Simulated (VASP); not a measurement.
# How strain moves the gap of NiO

How do the gap and the pressure of NiO answer to a change of volume or shape? All runs use r2SCAN. Left out of this account: 1 further run (self-consistent run: a reference on another mesh). The start is a cell from a database of measured crystal structures.

Main program and level: VASP 6.6.1; r2SCAN, spin-polarised from a ferromagnetic start (one magnetic atom a cell); plane waves and PAW (Ni, O).

## Step 1: The structure

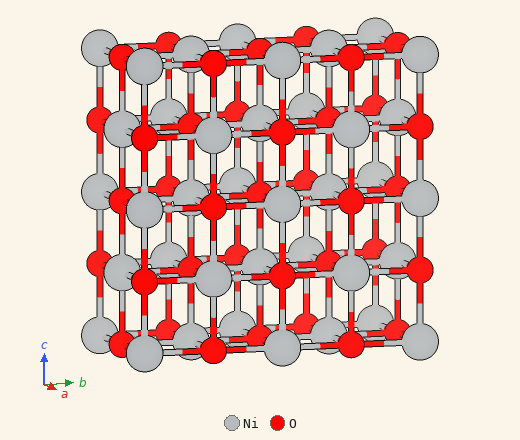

The starting structure, seen slightly off an axis (nickel light grey, oxygen red). 1×2×2 cells are drawn. This picture shows the conventional cell, with its axes. Some periodic images of atoms are drawn too.

Coordinates:

```xyz
2
Lattice="0.0000 2.0859 2.0859 2.0859 0.0000 2.0859 2.0859 2.0859 0.0000" Properties=species:S:1:pos:R:3 pbc="T T T"
Ni    0.0000    0.0000    0.0000
O     2.0859    2.0859    2.0859
```

## Step 2: Bands, cell as listed

Levels along the symmetry lines show where the bands peak and cross; KPOINTS_OPT computes them in the converged potential. r2SCAN adds the kinetic-energy density, costs more than a GGA and is run with LASPH.

INCAR reads:

```
SYSTEM = NiO
PREC = Accurate
ENCUT = 520
EDIFF = 1E-06
NELM = 100
ISMEAR = -1
SIGMA = 0.05
LREAL = .FALSE.
ALGO = Normal
METAGGA = R2SCAN
LASPH = .TRUE.
NBANDS = 22
ISPIN = 2
MAGMOM = 1 0
LMAXMIX = 4
LORBIT = 11
LWAVE = .FALSE.
LCHARG = .FALSE.
KPAR = 2
```

POSCAR reads:

```
NiO
1.0
    0.0000000000      2.0859016414      2.0859016414
    2.0859016414      0.0000000000      2.0859016414
    2.0859016414      2.0859016414      0.0000000000
Ni O
1 1
Direct
    0.0000000000      0.0000000000      0.0000000000
    0.5000000000      0.5000000000      0.5000000000
```

KPOINTS reads:

```
Automatic mesh
0
Gamma
10 10 10
0 0 0
```

KPOINTS_OPT reads:

```
Line mode
16
Line-mode
Reciprocal
  0.00000000   0.00000000   0.00000000 GAMMA
  0.50000000   0.00000000   0.50000000 X

  0.50000000   0.00000000   0.50000000 X
  0.50000000   0.25000000   0.75000000 W

  0.50000000   0.25000000   0.75000000 W
  0.37500000   0.37500000   0.75000000 K

  0.37500000   0.37500000   0.75000000 K
  0.00000000   0.00000000   0.00000000 GAMMA

  0.00000000   0.00000000   0.00000000 GAMMA
  0.50000000   0.50000000   0.50000000 L

  0.50000000   0.50000000   0.50000000 L
  0.62500000   0.25000000   0.62500000 U

  0.62500000   0.25000000   0.62500000 U
  0.50000000   0.25000000   0.75000000 W

  0.50000000   0.25000000   0.75000000 W
  0.50000000   0.50000000   0.50000000 L

  0.50000000   0.50000000   0.50000000 L
  0.37500000   0.37500000   0.75000000 K

  0.62500000   0.25000000   0.62500000 U
  0.50000000   0.00000000   0.50000000 X
```

The projector-augmented-wave data sets are Ni and O (PBE family, release 64).

On the command line:

```console
> mpirun -np 2 vasp_std
```

The program printed:

```text
[banner, memory and clock lines left out]
running    2 mpi-ranks, on    1 nodes
 distrk:  each k-point on    1 cores,    2 groups
 distr:  one band on    1 cores,    1 groups

 POSCAR found type information on POSCAR NiO
 POSCAR found :  2 types and       2 ions
|                                                                             |
|               ----> ADVICE to this user running VASP <----                  |
|                                                                             |
|     You enforced a specific xc type in the INCAR file but a different       |
|     [... a line on the potential file left out ...]
|     I HOPE YOU KNOW WHAT YOU ARE DOING!                                     |
|                                                                             |

 LDA part: xc-table for (None), standard interpolation
 POSCAR, INCAR and KPOINTS ok, starting setup
 FFT: planning ... GRIDC
 FFT: planning ... GRID_SOFT
 FFT: planning ... GRID
 WAVECAR not read
 entering main loop
       N       E                     dE             d eps       ncg     rms          rms(c)
DAV:   1     0.774121191231E+02    0.77412E+02   -0.67557E+03  4536   0.919E+02
DAV:   2    -0.193218489834E+02   -0.96734E+02   -0.84900E+02  4432   0.227E+02
DAV:   3    -0.248652542837E+02   -0.55434E+01   -0.52595E+01  4870   0.519E+01
DAV:   4    -0.249125562858E+02   -0.47302E-01   -0.47249E-01  4740   0.474E+00
DAV:   5    -0.249132462031E+02   -0.68992E-03   -0.68988E-03  5200   0.537E-01    0.151E+01
DAV:   6    -0.205946918448E+02    0.43186E+01   -0.11394E+01  5402   0.576E+01    0.175E+01
DAV:   7    -0.198392370046E+02    0.75545E+00   -0.26642E+00  5140   0.363E+01    0.887E+00
DAV:   8    -0.200554169259E+02   -0.21618E+00   -0.43313E-01  5448   0.103E+01    0.501E+00
DAV:   9    -0.200890549083E+02   -0.33638E-01   -0.12725E-01  6194   0.629E+00    0.186E+00
DAV:  10    -0.201091018273E+02   -0.20047E-01   -0.36374E-02  5474   0.299E+00    0.705E-01
DAV:  11    -0.201086236367E+02    0.47819E-03   -0.73504E-03  5104   0.897E-01    0.216E-01
DAV:  12    -0.201086830305E+02   -0.59394E-04   -0.53383E-04  5470   0.264E-01    0.502E-02
DAV:  13    -0.201086912841E+02   -0.82536E-05   -0.38588E-05  5418   0.812E-02    0.206E-02
DAV:  14    -0.201086936726E+02   -0.23885E-05   -0.11629E-05  5376   0.607E-02    0.112E-02
DAV:  15    -0.201087013492E+02   -0.76765E-05   -0.17432E-06  4870   0.182E-02    0.524E-03
DAV:  16    -0.201086988107E+02    0.25385E-05   -0.47124E-07  2940   0.960E-03    0.349E-03
DAV:  17    -0.201086997604E+02   -0.94968E-06   -0.16206E-07  2602   0.113E-02
   1 F= -.20108700E+02 E0= -.20108696E+02  d E =-.713907E-05  mag=     2.0000
 Start KPOINTS_OPT (optional k-point list driver)
k-point batch [1-47\160]
       N       E                     dE             ncg
DAV:   1     0.660646630214E+04   -0.24576E+05     4478
DAV:   2     0.200492216418E+04   -0.46015E+04     4252
DAV:   3     0.174497947060E+04   -0.25994E+03     5082
DAV:   4     0.174288870804E+04   -0.20908E+01     4944
DAV:   5     0.174286579654E+04   -0.22912E-01     5208
DAV:   6     0.174286518916E+04   -0.60738E-03     5274
DAV:   7     0.174286516941E+04   -0.19747E-04     4810
DAV:   8     0.174286516879E+04   -0.61764E-06     3712
[...]
k-point batch [142-160\160]
       N       E                     dE             ncg
DAV:   1     0.232456286729E+05   -0.12615E+05     1804
DAV:   2     0.213856385409E+05   -0.18600E+04     1698
DAV:   3     0.212803519659E+05   -0.10529E+03     2138
DAV:   4     0.212795108555E+05   -0.84111E+00     2048
DAV:   5     0.212795032786E+05   -0.75769E-02     2206
DAV:   6     0.212795030517E+05   -0.22692E-03     2136
DAV:   7     0.212795030431E+05   -0.86476E-05     2078
DAV:   8     0.212795030428E+05   -0.28162E-06     1606
```

Wall time 72 s (2 MPI ranks of Intel Xeon 6975P-C (Granite Rapids), shared host); peak memory 0.36 GiB.

The logs omit lines about the potential files and the build; timing stands in the text.

Parts of OUTCAR (step 2):

```text
ion  position               nearest neighbor table
   1  0.000  0.000  0.000-   2 2.09   2 2.09   2 2.09   2 2.09   2 2.09   2 2.09
   2  0.500  0.500  0.500-   1 2.09   1 2.09   1 2.09   1 2.09   1 2.09   1 2.09

  LATTYP: Found a face centered cubic cell.
 ALAT       =     4.1718032828

 Subroutine GETGRP returns: Found 48 space group operations
 (whereof 48 operations were pure point group operations)

The static configuration has the point symmetry O_h .

 Found     47 irreducible k-points:

   k-points           NKPTS =     47   k-points in BZ     NKDIM =     47   number of bands    NBANDS=     22

   dimension x,y,z NGX =    24 NGY =   24 NGZ =   24
   dimension x,y,z NGXF=    48 NGYF=   48 NGZF=   48

   ENCUT  =  520.0 eV  38.22 Ry    6.18 a.u.   5.48  5.48  5.48*2*pi/ulx,y,z

   NELECT =      16.0000    total number of electrons

 k-points in reciprocal lattice and weights: Automatic mesh
   0.00000000  0.00000000  0.00000000       0.001
   0.10000000  0.00000000  0.00000000       0.008
   0.20000000  0.00000000  0.00000000       0.008
   0.30000000  0.00000000  0.00000000       0.008
   0.40000000  0.00000000  0.00000000       0.008
   0.50000000  0.00000000  0.00000000       0.004
   0.10000000  0.10000000  0.00000000       0.006
   0.20000000  0.10000000  0.00000000       0.024
   0.30000000  0.10000000  0.00000000       0.024
[...]
-0.30000000  0.40000000  0.20000000       0.024
  -0.30000000  0.50000000  0.20000000       0.012

 average (electrostatic) potential at core
       1 -89.4085       2 -71.2869

 E-fermi :   7.9628

 spin component 1
 k-point     1 :       0.0000    0.0000    0.0000
  band No.  band energies     occupation
    ...
      5       4.4630      1.00000
      6       4.4630      1.00000
      7       4.7567      1.00000
      8       4.7567      1.00000
      9       4.7567      1.00000
     10       9.7847      0.00000
     11      26.4053      0.00000
     12      27.2746      0.00000
     13      27.2746      0.00000
     14      27.2747      0.00000
    ...

 k-point     2 :       0.1000    0.0000    0.0000
  band No.  band energies     occupation
    ...
      5       4.4444      1.00000
      6       4.4445      1.00000
      7       4.9554      1.00000
      8       5.3475      1.00000
      9       5.3476      1.00000
     10      10.4838      0.00000
     11      24.1573      0.00000
     12      26.9376      0.00000
     13      26.9377      0.00000
     14      28.4805      0.00000
    ...

 k-point     3 :       0.2000    0.0000    0.0000
  band No.  band energies     occupation
    ...
      5       4.5966      1.00000
      6       4.5967      1.00000
      7       5.1493      1.00000
      8       6.1834      1.00000
      9       6.1834      1.00000
     10      11.8902      0.00000
     11      21.6425      0.00000
     12      25.6029      0.00000
     13      25.6032      0.00000
     14      28.8621      0.00000
    ...

 k-point     4 :       0.3000    0.0000    0.0000
  band No.  band energies     occupation
    ...
      5       4.8104      1.00000
      6       4.8105      1.00000
      7       5.3943      1.00000
      8       6.9100      1.00000
      9       6.9101      1.00000
     10      13.1706      0.00000
     11      19.7272      0.00000
     12      24.0186      0.00000
     13      24.0189      0.00000
     14      29.1316      0.00000
    ...

 k-point     5 :       0.4000    0.0000    0.0000
  band No.  band energies     occupation
    ...
      5       4.9917      1.00000
      6       4.9918      1.00000
      7       5.6369      1.00000
      8       7.4049      0.99999
      9       7.4050      0.99999
     10      13.8242      0.00000
     11      18.7564      0.00000
     12      22.8913      0.00000
     13      22.8917      0.00000
     14      29.5413      0.00000
    ...

 k-point     6 :       0.5000    0.0000    0.0000
  band No.  band energies     occupation
    ...
      5       5.0626      1.00000
      6       5.0627      1.00000
      7       5.7443      1.00000
      8       7.5817      0.99951
      9       7.5818      0.99951
     10      13.9351      0.00000
     11      18.5511      0.00000
     12      22.4881      0.00000
     13      22.4884      0.00000
     14      29.8056      0.00000
    ...

  Total        0.3116781      0.3116781      0.3116781      0.0000000      0.0000000      0.0000000
  in kB       27.5109363     27.5109363     27.5109363      0.0000000      0.0000000      0.0000000
  external PRESSURE =      27.5109363 kB  Pullay stress =       0.0000000 kB

  energy-cutoff  :      520.00
  volume of cell :       18.15
      direct lattice vectors                 reciprocal lattice vectors
     0.000000000  2.085901641  2.085901641    -0.239704495  0.239704495  0.239704495
     2.085901641  0.000000000  2.085901641     0.239704495 -0.239704495  0.239704495
     2.085901641  2.085901641  0.000000000     0.239704495  0.239704495 -0.239704495

 POSITION                                       TOTAL-FORCE (eV/Angst)
 -----------------------------------------------------------------------------------
      0.00000      0.00000      0.00000         0.000000      0.000000      0.000000
      2.08590      2.08590      2.08590        -0.000000     -0.000000     -0.000000
 -----------------------------------------------------------------------------------
    total drift:                                0.000000     -0.000000     -0.000000

  FREE ENERGIE OF THE ION-ELECTRON SYSTEM (eV)
  ---------------------------------------------------
  free  energy   TOTEN  =       -20.1086997604 eV

  energy  without entropy=      -20.1086926213  energy(sigma->0) =      -20.10869619

 total charge
# of ion       s       p       d       tot
------------------------------------------
    1        0.338   0.422   8.175   8.935
    2        1.555   3.498   0.000   5.053
--------------------------------------------------
tot          1.893   3.920   8.175  13.988

 magnetization (x)
# of ion       s       p       d       tot
------------------------------------------
    1        0.011   0.012   1.669   1.692
    2        0.028   0.248   0.000   0.277
--------------------------------------------------
tot          0.040   0.260   1.669   1.969

[... 6 further parts left out ...]
```

The cell holds one magnetic atom, so no antiferromagnetic order fits into it. Experiment finds antiferromagnetic order in this phase (below 523 K, arxiv:1210.6675), so this ferromagnetic run describes another state. Direct gaps are counted within one spin. The valence top and the conduction bottom belong to opposite spins. The PAW data sets were made with PBE, which is usual practice but a small mismatch for other functionals. At this level the cell is under a pressure of 2.8 GPa, so at these settings it is away from equilibrium.

Numbers from this step:

```yaml
scf_cycles: 17
electrons: 16
bands: 22
irreducible_k_points: 47
symmetry_operations: 48
free_energy_toten: -20.11 eV
fermi_energy: 7.963 eV
pressure: 2.751 GPa
moment_of_the_cell_from_the_last_line_of_the_log: 2 μB
metallic: no
least_gap_on_mesh_and_path: 0.6995 eV
least_direct_gap_on_mesh_and_path: 1.907 eV
valence_top_at_k: 0.5, 0, 0
conduction_bottom_at_k: 0, 0, 0
```

Spin moment in the PAW sphere by atom:

```csv
atom,spin moment in the PAW sphere (μB)
Ni1,1.69
O2,0.28
```

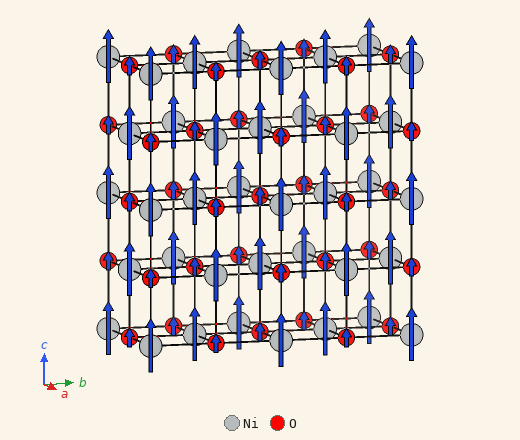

Spin moment in the PAW sphere as arrows, the longest 1.69 μB. Up and down stand for the sign. Arrows give size and sign along the axis of quantisation, drawn up and down the page. Each arrow also spans its atom, so small moments look longer than they are. 1×2×2 conventional cells are drawn. Some periodic images of atoms are drawn too.

Spin up. Electronic bands along the path, in eV, zero at the valence-band top; v1 is the highest filled band, c1 the lowest empty one:

```csv
point,v4,v3,v2,v1,c1
Γ,-3.12,-2.83,-2.83,-2.83,2.20
X,-3.70,-3.12,-2.19,-2.19,6.83
W,-2.30,-2.30,-2.19,-1.76,9.27
K,-2.38,-2.30,-2.01,-1.61,8.54
Γ,-3.12,-2.83,-2.83,-2.83,2.20
L,-2.52,-1.84,0.00,0.00,6.35
U,-2.38,-2.30,-2.01,-1.61,8.54
W,-2.30,-2.30,-2.19,-1.76,9.27
L,-2.52,-1.84,0.00,0.00,6.35
K,-2.38,-2.30,-2.01,-1.61,8.54
jump to U,-2.38,-2.30,-2.01,-1.61,8.54
X,-3.70,-3.12,-2.19,-2.19,6.83
```

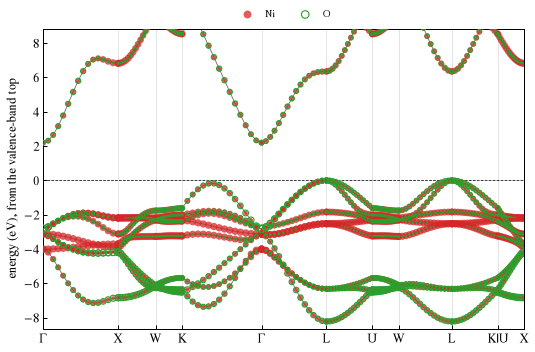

Electronic bands along the path; dots are coloured as in the legend, and their area grows with the weight.

Spin down. The electronic bands at the labelled points (eV, zero at the valence-band top; v1 is the highest filled band, c1 the lowest empty one):

```csv
point,v4,v3,v2,v1,c1,c2,c3
Γ,-2.23,-2.14,-2.14,-2.14,0.70,0.70,2.76
X,-3.57,-3.12,-1.22,-1.22,1.17,1.74,7.47
W,-4.84,-1.40,-1.39,-1.22,1.60,2.28,10.09
K,-4.04,-1.89,-1.34,-1.06,1.83,2.30,9.18
Γ,-2.23,-2.14,-2.14,-2.14,0.70,0.70,2.76
L,-4.46,-1.28,-1.28,-0.89,3.50,3.50,6.65
U,-4.04,-1.89,-1.34,-1.06,1.84,2.30,9.18
W,-4.84,-1.40,-1.39,-1.22,1.60,2.28,10.09
L,-4.46,-1.28,-1.28,-0.89,3.50,3.50,6.65
K,-4.04,-1.89,-1.34,-1.06,1.83,2.30,9.18
jump to U,-4.04,-1.89,-1.34,-1.06,1.84,2.30,9.18
X,-3.57,-3.12,-1.22,-1.22,1.17,1.74,7.47
```

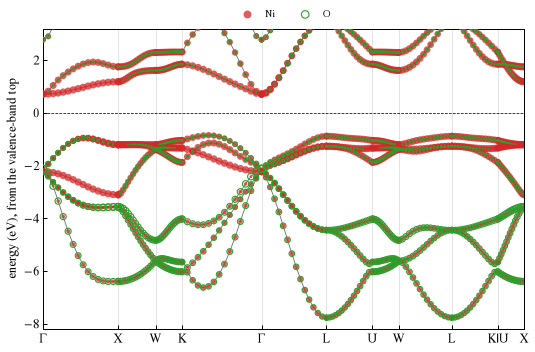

Electronic bands along the path; dots are coloured as in the legend, and their area grows with the weight.

The gap is 0.70 eV, between states of opposite spin.

(Part 1 of 4 ends here.)

[Lines on the potential files, build, host, timing and source positions are cut from VASP's logs without a mark.]

[Logs are printed without paths, hosts, clocks, repeated set-up lines and the standing remarks that a program may print on its own settings, such as how far it seeks lower states.]

[Hosts, paths, dates, database ids (printed as entryN), source tags and the programs' standing remarks are cut or masked in the printed files.]

[A measured line is paired with the nearest computed mode of its activity, which favours agreement.]

[In band tables of VASP the shares of atoms and orbitals are scaled to a sum of 1 inside the atoms' spheres.]
